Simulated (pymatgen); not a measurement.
# X-ray and neutron powder patterns of PbSbBrO₂

PbSbBrO₂ (space group I4mm, No. 107); a = 3.932 Å and c = 13.003 Å (computed by DFT). Both patterns were computed from this one structure by kinematic theory, for Cu Kα radiation (1.5418 Å) and neutrons of 1.594 Å (nuclear scattering alone). The axis d doesn’t depend on the wavelength, so lines of the same planes stand at the same place.

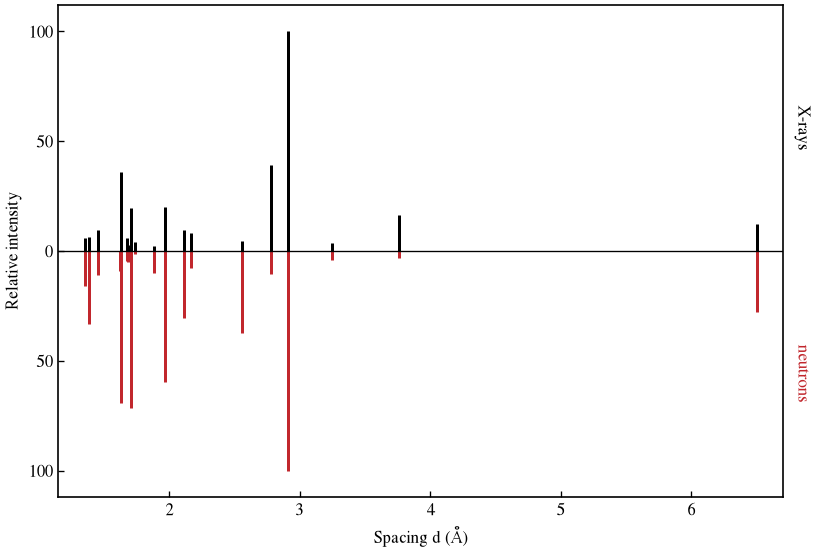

(103), at d = 2.912 Å, is the strongest line with both in the range shown. (116) goes from 20 % with X-rays to 72 % with neutrons. (110) goes from 39 % with X-rays to 11 % with neutrons. X-rays scatter from electrons, so Pb with 82 of them outweighs O with 8, and the atoms' scattering falls off towards small d. Neutrons scatter from nuclei, without such a fall-off, and with scattering lengths that have nothing to do with the number of electrons: 9.4 fm for Pb, 5.6 fm for Sb, 6.8 fm for Br and 5.8 fm for O. Both patterns are scaled to their strongest line in the range shown; lines under about 2 % are missing. Whether PbSbBrO₂ takes this structure at room conditions isn't tested here.

Measured cost of the runs behind these results (pymatgen, SbPbBrO2), all on 1 thread of Arm Neoverse V2, shared host:

| run | wall time |
| --- | --- |
| X-ray powder pattern | 1.3 s |
| neutron powder pattern | 1.2 s |
